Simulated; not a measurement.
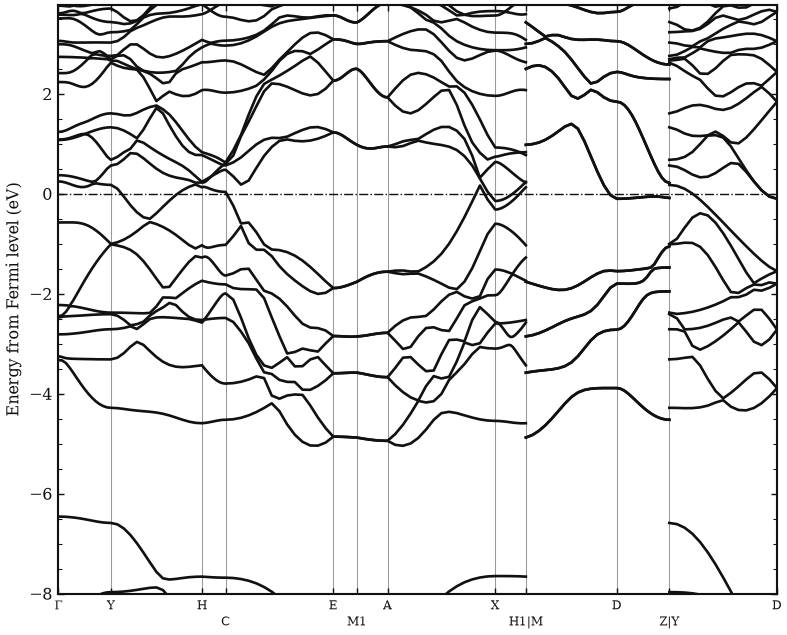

Band structure. Energies are counted from the Fermi level.

System: CaSb$_{2}$, space group P2_1/m, 6 atoms in the cell.

```cif
data_structure
_symmetry_space_group_name_H-M 'P2_1/m'
_symmetry_Int_Tables_number 11
_cell_length_a 4.6967
_cell_length_b 4.2708
_cell_length_c 9.0010
_cell_angle_alpha 90.000
_cell_angle_beta 103.029
_cell_angle_gamma 90.000
_cell_volume 175.90
loop_
_atom_site_label
_atom_site_type_symbol
_atom_site_symmetry_multiplicity
_atom_site_Wyckoff_symbol
_atom_site_fract_x
_atom_site_fract_y
_atom_site_fract_z
_atom_site_occupancy
Sb1 Sb 2 e 0.95001 0.75000 0.38303 1
Sb2 Sb 2 e 0.19961 0.75000 0.98053 1
Ca1 Ca 2 e 0.59071 0.75000 0.71222 1
```

Method: PBEsol, built-in PAW, no spin polarisation, no spin-orbit coupling, 6×6×3 k mesh, 420 eV cutoff, Fermi-Dirac smearing of 0.05 eV.

Q: Is there a gap at the Fermi level?

A: A metal: bands cross the Fermi level along this path.

Q: Which levels at D lie nearest to the Fermi level?

A: At D the nearest levels lie 0.10 eV below and 1.84 eV above the Fermi level.

Spin-orbit coupling is left out, which matters for Sb. The PAW data sets were made with another functional. The cell is a database's computed one. Bands are joined in order of energy, so crossings between the computed points show as kinks or gaps. In reduced coordinates of the cell that was run, Y is (0, 0, 0.5), H is (−0.465, 0, 0.701), C is (−0.5, 0, 0.5), E is (−0.5, 0.5, 0.5), M1 is (−0.535, 0.5, 0.299), A is (−0.5, 0.5, 0), X is (−0.5, 0, 0), H1 is (−0.535, 0, 0.299), M is (−0.465, 0.5, 0.701), D is (0, 0.5, 0.5) and Z is (0, 0.5, 0).

The PBEsol band structure behind this (6 atoms in its input) took 19 s of wall time on 2 threads of Intel Xeon 6975P-C (Granite Rapids), with a peak memory of 0.92 GiB. The command was `dft run input.yaml --threads 2 --pin off --max-ram 5632MiB --backend cpu --events-out ev --progress --plain --runs-dir out`. The host was shared, so the time is rough. The program was a development build.
